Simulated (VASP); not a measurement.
# Magnetic order in a calculation of RbMnBr₃

RbMnBr₃ in the hexagonal space group P6₃/mmc. Collinear spins, PBEsol in VASP. Red arrows stand for moments up, blue ones for moments down; the arrows' direction in space is only a way to draw them. Other atoms are drawn small. Thin lines mark a cell that repeats in the calculation.

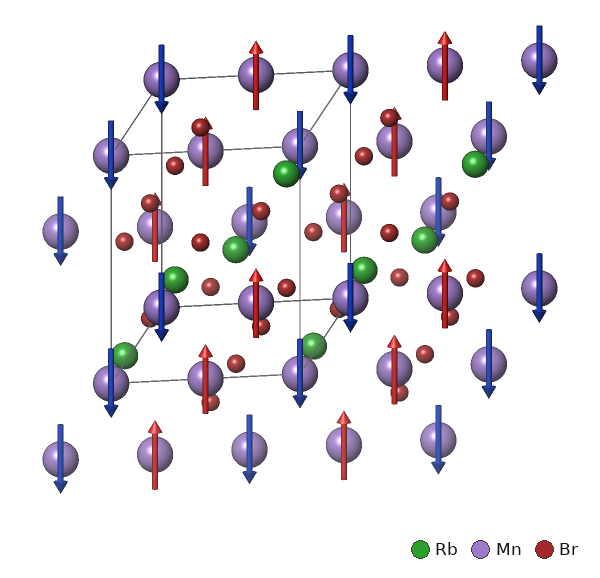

The Mn atoms carry 4.33 μB each, as VASP attributes them to the atoms. Counted once each, as many moments point up as down, so the order is antiferromagnetic; the picture shows some atoms more than once. Seen from any one Mn atom, both Mn at 3.17 Å are antiparallel; both Mn at 6.35 Å are parallel. Without a Hubbard U, PBEsol tends to make the moments of such a compound too small and may leave it a metal where the real one insulates. One run doesn't tell whether another order has a lower energy.

The run (VASP, SCF, PBEsol, spin-polarised, RbMnBr3, 10 atoms, k-mesh 3×3×3, cutoff 350 eV) took 25 s on 2 MPI ranks of Intel Xeon 6975P-C (Granite Rapids), shared host.
